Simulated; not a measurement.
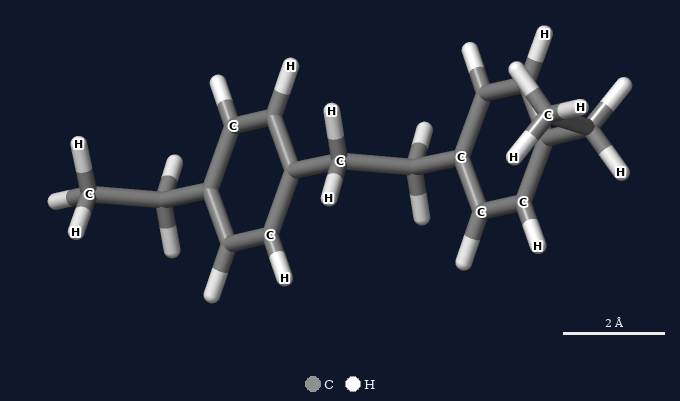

Figure 1. The starting structure (stick view, seen at a tilt). Bond lengths as drawn: C–C 1.40 to 1.54 Å and C–H 1.10 Å.

## Molecular dynamics of C₁₈H₂₂ (part 1 of 2)

System: C₁₈H₂₂, SMILES CCc1ccc(CCc2ccc(CC)cc2)cc1.
Method: RKS r2SCAN-d4/def2-SVP.

The geometry comes from this level: r2SCAN-D4/def2-SVP.

The input
```yaml
crystal:
  periodic: [false, false, false]
  atoms:
    - {symbol: C, position_ang: [6.582733, 0.647378, 0.938814]}
    - {symbol: C, position_ang: [6.188430, 0.252089, -0.487957]}
    - {symbol: C, position_ang: [4.695364, 0.116091, -0.656036]}
    - {symbol: C, position_ang: [3.904215, 1.218663, -1.014627]}
    - {symbol: C, position_ang: [2.516682, 1.104907, -1.123916]}
    - {symbol: C, position_ang: [1.869400, -0.116233, -0.879285]}
    - {symbol: C, position_ang: [0.368855, -0.226669, -0.948754]}
    - {symbol: C, position_ang: [-0.311407, 0.088235, 0.401618]}
    - {symbol: C, position_ang: [-1.811337, -0.024706, 0.323957]}
    - {symbol: C, position_ang: [-2.456852, -1.248816, 0.557730]}
    - {symbol: C, position_ang: [-3.841792, -1.369135, 0.424730]}
    - {symbol: C, position_ang: [-4.631343, -0.270900, 0.049882]}
    - {symbol: C, position_ang: [-6.133044, -0.385847, -0.034361]}
    - {symbol: C, position_ang: [-6.817773, -0.077005, 1.301246]}
    - {symbol: C, position_ang: [-3.985437, 0.953144, -0.183519]}
    - {symbol: C, position_ang: [-2.600497, 1.073773, -0.050658]}
    - {symbol: C, position_ang: [2.659520, -1.217428, -0.514659]}
    - {symbol: C, position_ang: [4.047087, -1.103319, -0.405517]}
    - {symbol: H, position_ang: [6.129454, 1.611756, 1.219369]}
    - {symbol: H, position_ang: [7.675860, 0.740660, 1.040457]}
    - {symbol: H, position_ang: [6.234412, -0.103980, 1.665684]}
    - {symbol: H, position_ang: [6.570288, 1.006621, -1.197287]}
    - {symbol: H, position_ang: [6.676041, -0.701980, -0.753095]}
    - {symbol: H, position_ang: [4.387357, 2.179626, -1.224723]}
    - {symbol: H, position_ang: [1.922443, 1.977113, -1.419190]}
    - {symbol: H, position_ang: [0.076728, -1.243706, -1.262497]}
    - {symbol: H, position_ang: [-0.028026, 0.463317, -1.713316]}
    - {symbol: H, position_ang: [0.083563, -0.601855, 1.167128]}
    - {symbol: H, position_ang: [-0.021636, 1.105783, 0.716000]}
    - {symbol: H, position_ang: [-1.862102, -2.121959, 0.849225]}
    - {symbol: H, position_ang: [-4.322532, -2.335557, 0.614290]}
    - {symbol: H, position_ang: [-6.511462, 0.303075, -0.809278]}
    - {symbol: H, position_ang: [-6.405890, -1.404480, -0.360306]}
    - {symbol: H, position_ang: [-6.581015, 0.945475, 1.636859]}
    - {symbol: H, position_ang: [-6.475278, -0.768877, 2.087480]}
    - {symbol: H, position_ang: [-7.913011, -0.165834, 1.220260]}
    - {symbol: H, position_ang: [-4.579855, 1.826289, -0.475577]}
    - {symbol: H, position_ang: [-2.119368, 2.039929, -0.240670]}
    - {symbol: H, position_ang: [2.178286, -2.183971, -0.326972]}
    - {symbol: H, position_ang: [4.642927, -1.981646, -0.132557]}
basis:
  gaussian: {orbitals: def2-SVP}
hamiltonian: {xc: {name: r2SCAN}, dispersion: d4}
md: {timestep: 1 fs, n_steps: 15, ensemble: nve, temperature: 300, initial_velocities: maxwell_boltzmann, seed: 918}
scf: {omitted_lower_state_checks: [starts]}
```

Machine: 2 CPU threads, shared host.

Launched with:
```bash
dft run in.yaml --threads 2 --pin off --events-out ev --progress --plain --max-ram 22528MiB --backend cuda --devices 0, --max-vram 18GiB
```

Output
```
Functional definition: r2SCAN
  name "r2SCAN"
  cite "Furness, Kaplan, Ning, Perdew & Sun, J. Phys. Chem. Lett. 11, 8208 (2020) doi:10.1021/acs.jpclett.0c02405"
  cite "Furness, Kaplan, Ning, Perdew & Sun, J. Phys. Chem. Lett. 11, 9248 (2020) doi:10.1021/acs.jpclett.0c03077"
  parent r2scan
  parameter k0 = 0.174
  parameter k1 = 0.065
  parameter a1 = 4.9479
  exchange = r2scan_x(k0 = k0, k1 = k1, a1 = a1)
  correlation = r2scan_c
these checks for a lower state are left out or cut short: starts
4120 factors; their error is unknown
mean field evaluation 1: about -18974.3249 eV, gradient 9.7e1 eV
mean field evaluation 2: about -18963.4215 eV, gradient 1.2e2 eV
mean field evaluation 4: about -19000.6621 eV, gradient 7.1e0 eV
mean field evaluation 8: about -19000.7963 eV, gradient 2.9e-1 eV
mean field evaluation 16: about -19000.5609 eV, gradient 3.6e-3 eV
mean field -19000.56091924 eV, -698.2577347393 hartree, gradient 7.1e-5 eV, S^2 0.000000; 0 other end points of the search recorded, 0 dependent functions left out
the calculation of the forces begins
reference -19000.56094027 eV, -698.2577355121 hartree; 65, 65 occupied and 297, 297 virtual orbitals, 4120 factors
md step     0: t =     0.00 fs  T =   300.0 K  F+E_penalty+E_count = -19000.91786582 eV  E_kin = 1.473564 eV  conserved = -18999.44430183 eV  (32 SCF iters)
these checks for a lower state are left out or cut short: starts, cluster_reference, orbital_swaps, neighbouring_geometries, increment
4120 factors; their error is unknown
mean field -19000.35849545 eV, -698.2502958023 hartree, gradient 1.7e-5 eV, S^2 0.000000; 0 other end points of the search recorded, 0 dependent functions left out
[... from here on the field's lines of each further geometry are left out, up to the last ...]
md step     1: t =     1.00 fs  T =   261.8 K  F+E_penalty+E_count = -19000.71541688 eV  E_kin = 1.286078 eV  conserved = -18999.42933895 eV  (33 SCF iters, 3 dispersion substeps)
md step     2: t =     2.00 fs  T =   186.3 K  F+E_penalty+E_count = -19000.31970925 eV  E_kin = 0.915091 eV  conserved = -18999.40461859 eV  (33 SCF iters, 3 dispersion substeps)
md step     3: t =     3.00 fs  T =   140.8 K  F+E_penalty+E_count = -19000.09099361 eV  E_kin = 0.691471 eV  conserved = -18999.39952276 eV  (33 SCF iters, 3 dispersion substeps)
md step     4: t =     4.00 fs  T =   142.6 K  F+E_penalty+E_count = -19000.11355869 eV  E_kin = 0.700377 eV  conserved = -18999.41318145 eV  (33 SCF iters, 3 dispersion substeps)
md step     5: t =     5.00 fs  T =   155.4 K  F+E_penalty+E_count = -19000.18911199 eV  E_kin = 0.763463 eV  conserved = -18999.42564948 eV  (33 SCF iters, 3 dispersion substeps)
md step     6: t =     6.00 fs  T =   141.3 K  F+E_penalty+E_count = -19000.12181940 eV  E_kin = 0.693873 eV  conserved = -18999.42794658 eV  (33 SCF iters, 3 dispersion substeps)
md step     7: t =     7.00 fs  T =    97.0 K  F+E_penalty+E_count = -18999.89035150 eV  E_kin = 0.476523 eV  conserved = -18999.41382847 eV  (33 SCF iters, 3 dispersion substeps)
md step     8: t =     8.00 fs  T =    67.6 K  F+E_penalty+E_count = -18999.72592675 eV  E_kin = 0.331942 eV  conserved = -18999.39398498 eV  (34 SCF iters, 3 dispersion substeps)
md step     9: t =     9.00 fs  T =   102.5 K  F+E_penalty+E_count = -18999.90704634 eV  E_kin = 0.503402 eV  conserved = -18999.40364467 eV  (34 SCF iters, 3 dispersion substeps)
md step    10: t =    10.00 fs  T =   174.2 K  F+E_penalty+E_count = -19000.28936845 eV  E_kin = 0.855823 eV  conserved = -18999.43354561 eV  (33 SCF iters, 3 dispersion substeps)
md step    11: t =    11.00 fs  T =   204.4 K  F+E_penalty+E_count = -19000.44409168 eV  E_kin = 1.004223 eV  conserved = -18999.43986885 eV  (33 SCF iters, 3 dispersion substeps)
md step    12: t =    12.00 fs  T =   171.9 K  F+E_penalty+E_count = -19000.26335178 eV  E_kin = 0.844258 eV  conserved = -18999.41909349 eV  (33 SCF iters, 3 dispersion substeps)
md step    13: t =    13.00 fs  T =   129.7 K  F+E_penalty+E_count = -19000.03847729 eV  E_kin = 0.637052 eV  conserved = -18999.40142526 eV  (33 SCF iters, 3 dispersion substeps)
md step    14: t =    14.00 fs  T =   126.6 K  F+E_penalty+E_count = -19000.02809260 eV  E_kin = 0.621980 eV  conserved = -18999.40611232 eV  (33 SCF iters, 3 dispersion substeps)
the calculation of the forces begins
reference -18999.81804248 eV, -698.2304345220 hartree; 65, 65 occupied and 297, 297 virtual orbitals, 4120 factors
these checks for a lower state are left out or cut short: starts
4120 factors; their error is unknown
mean field evaluation 128: about -19000.0517 eV, gradient 6.9e-1 eV
mean field -18999.81802147 eV, -698.2304337497 hartree, gradient 1.9e-5 eV, S^2 0.000000; 0 other end points of the search recorded, 0 dependent functions left out
the calculation of the forces begins
reference -18999.81804248 eV, -698.2304345220 hartree; 65, 65 occupied and 297, 297 virtual orbitals, 4120 factors
md step    15: t =    15.00 fs  T =   154.2 K  F+E_penalty+E_count = -19000.17602539 eV  E_kin = 0.757341 eV  conserved = -18999.41868404 eV  (34 SCF iters, 3 dispersion substeps)
```

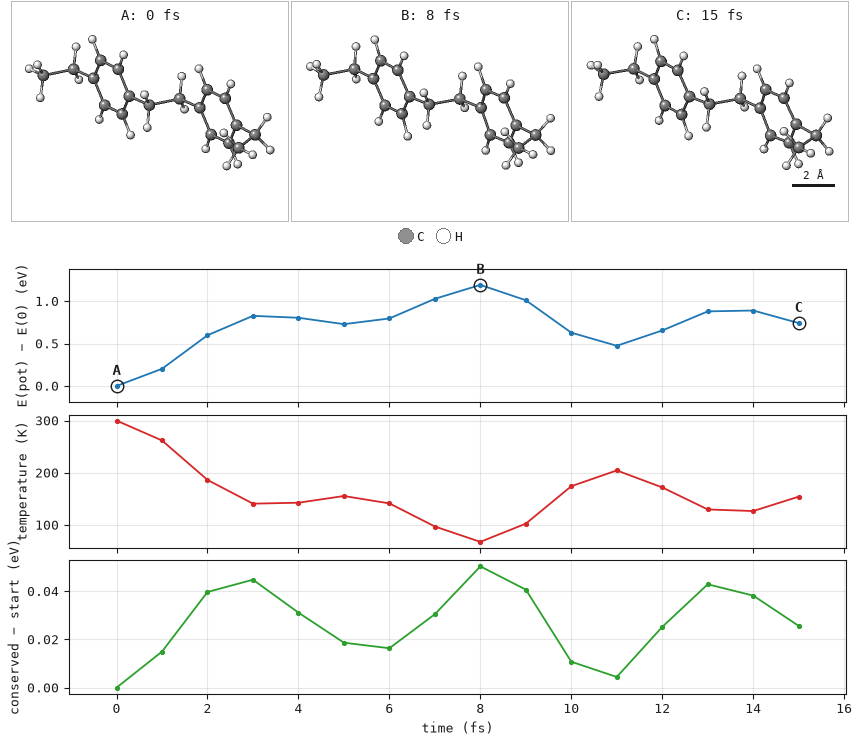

Figure 2. Frames of the molecular dynamics (ball-and-stick, seen at a tilt) above the curves, on which the letters mark them. The trajectory kept here has 16 frames over 15 fs. The temperature starts at 300 K, ranges from 68 to 300 K and averages 141 K over the second half. The potential energy ends 0.742 eV above its first value. The conserved quantity stays within 0.05 eV. After an unweighted best fit of the last frame on the first, the root-mean-square displacement is 0.08 Å, and H36 has moved furthest (0.17 Å).

```
Total energy: -19000.17604640 eV, -698.2435909234 hartree
Atom 0 at     6.552499     0.636981     0.901596 Å, force    -0.453153     0.842004     0.907826 eV/Å
Atom 1 at     6.212718     0.195444    -0.524140 Å, force    -1.762345     0.644071     0.713745 eV/Å
Atom 2 at     4.670197     0.156348    -0.675350 Å, force     0.786941    -1.690565     0.317341 eV/Å
Atom 3 at     3.867791     1.250366    -0.977227 Å, force    -0.072067     0.997941    -0.345982 eV/Å
Atom 4 at     2.477344     1.141337    -1.073943 Å, force    -0.126331    -2.274612    -0.118956 eV/Å
Atom 5 at     1.861935    -0.153345    -0.893823 Å, force     1.711532     1.775474     0.717858 eV/Å
Atom 6 at     0.403501    -0.209137    -0.957833 Å, force    -1.806928    -0.447909    -0.177228 eV/Å
Atom 7 at    -0.310450     0.130338     0.378676 Å, force     1.399766     0.218999     1.873553 eV/Å
Atom 8 at    -1.796190    -0.038603     0.331175 Å, force    -0.245523    -0.850440     0.504684 eV/Å
Atom 9 at    -2.470199    -1.267351     0.588303 Å, force     1.485661     0.717149    -0.089201 eV/Å
Atom 10 at    -3.831965    -1.401612     0.406286 Å, force     0.011216    -0.436980     0.727200 eV/Å
Atom 11 at    -4.603709    -0.307376     0.046056 Å, force    -0.890236     0.772291    -0.378972 eV/Å
Atom 12 at    -6.117122    -0.367126    -0.045046 Å, force     0.157166    -1.943222    -1.041937 eV/Å
Atom 13 at    -6.819657    -0.021744     1.258944 Å, force     0.194855    -0.017507     0.380599 eV/Å
Atom 14 at    -3.959415     0.916284    -0.168422 Å, force    -0.174779     0.720248    -0.381555 eV/Å
Atom 15 at    -2.580819     1.049241     0.003912 Å, force    -0.366034     0.573727    -0.766747 eV/Å
Atom 16 at     2.668389    -1.236212    -0.467066 Å, force    -1.391887     0.597550    -0.786686 eV/Å
Atom 17 at     4.039637    -1.096067    -0.426239 Å, force     0.969700    -0.106884     0.341446 eV/Å
Atom 18 at     6.078904     1.645881     1.152598 Å, force     0.110962    -1.145611    -0.329113 eV/Å
Atom 19 at     7.618517     0.849423     1.082019 Å, force     0.191749    -0.445602    -0.187387 eV/Å
Atom 20 at     6.191761    -0.112536     1.652535 Å, force     0.226595     0.485299    -0.333378 eV/Å
Atom 21 at     6.585289     0.961482    -1.194783 Å, force     0.497366     0.062731    -0.664551 eV/Å
Atom 22 at     6.591665    -0.812063    -0.736852 Å, force     0.316702     0.111598    -0.202219 eV/Å
Atom 23 at     4.324274     2.230060    -1.207978 Å, force     0.027058    -0.254626     0.194913 eV/Å
Atom 24 at     1.830766     1.960519    -1.384044 Å, force     0.082595     0.316063     0.014649 eV/Å
Atom 25 at     0.031311    -1.184886    -1.330500 Å, force     0.155600    -0.064158     0.247237 eV/Å
Atom 26 at     0.013264     0.504645    -1.704582 Å, force     0.106871     0.084404    -0.024538 eV/Å
Atom 27 at     0.160077    -0.480119     1.267358 Å, force    -0.725317     0.785477    -1.519153 eV/Å
Atom 28 at    -0.065724     1.226701     0.635246 Å, force    -0.253663    -1.295223    -0.288038 eV/Å
Atom 29 at    -1.855230    -2.077001     0.982765 Å, force    -0.049378    -0.384130    -0.147955 eV/Å
Atom 30 at    -4.300011    -2.354954     0.662307 Å, force    -0.152222    -0.094956    -0.123261 eV/Å
Atom 31 at    -6.448999     0.300518    -0.867771 Å, force    -0.004453    -0.053571     0.255423 eV/Å
Atom 32 at    -6.416173    -1.457568    -0.400945 Å, force     0.387646     1.875305     0.722336 eV/Å
Atom 33 at    -6.528208     0.973605     1.667317 Å, force    -0.157786    -0.256567    -0.398011 eV/Å
Atom 34 at    -6.580003    -0.745777     2.066094 Å, force    -0.081765     0.057406    -0.293068 eV/Å
Atom 35 at    -7.895767    -0.051613     1.066417 Å, force    -0.324923     0.131825     0.288738 eV/Å
Atom 36 at    -4.523052     1.799927    -0.550634 Å, force     0.129545    -0.536319     0.444547 eV/Å
Atom 37 at    -2.090682     2.007688    -0.212201 Å, force    -0.112155     0.002174     0.067715 eV/Å
Atom 38 at     2.125905    -2.167265    -0.254369 Å, force     0.411498    -0.139126    -0.005510 eV/Å
Atom 39 at     4.650954    -1.996457    -0.174152 Å, force    -0.210080     0.666274    -0.116362 eV/Å
Dipole moment:    -0.019863     0.028726     0.025301 e Å
Checks for a lower state left out: starts
```

Time and hardware: the run behind this (40 atoms in its input) took 69 s on one NVIDIA H100 GPU, with 2 threads of AMD EPYC 7R13. The machine and GPU were shared, and the program was a development build.
